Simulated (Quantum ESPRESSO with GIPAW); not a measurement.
# C₆H₄BClO₂: ¹³C shift tensor and powder pattern

C₆H₄BClO₂ (space group C2/c, No. 15). GIPAW with PBEsol, as programmed for Quantum ESPRESSO, gave the shielding tensors, after the atoms had been relaxed in the given cell. The plot shows what one of the C sites, C(1), would give in a powder that doesn't spin, from the shielding tensor alone; couplings to other nuclei are left out, and 4.1 ppm of broadening is added. No reference line is used, so all values count from the isotropic shift.

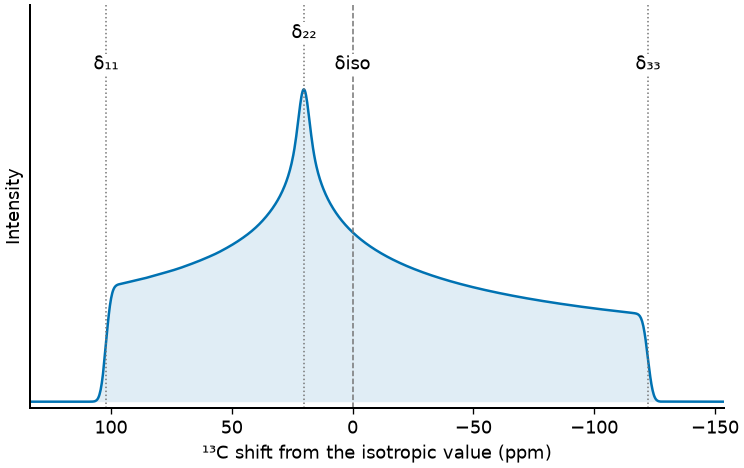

C(1) has two C and one H at 1.09 to 1.40 Å. The pattern begins at δ₁₁ = 102.1 ppm, peaks at δ₂₂ = 20.2 ppm and ends at δ₃₃ = −122.2 ppm: the shifts with the field along each of the tensor's own axes. The span is 224.3 ppm. Fast spinning at the magic angle would gather all this into one line at zero, the mean of the three. The most shielded direction (δ₃₃) stands at right angles to the plane of the three H and C neighbours.

Values given without a source come from calculations.

Wall times in the study that this comes from, which may hold more runs than are used here (PBEsol, BH4C6ClO2, 28 atoms, k-mesh 3×3×3, cutoff 55 Ry), all on 4 MPI ranks of Arm Neoverse V2, shared host:

| program | run | wall time |
| --- | --- | --- |
| Quantum ESPRESSO's pw.x | SCF | 3.9 min |
| Quantum ESPRESSO's gipaw.x | NMR shieldings | 27 min |

Each time is that of one step. Some steps read the files of earlier runs, which need not all be listed here.

[This study's Quantum ESPRESSO runs used a patched development version (8.0dev).]
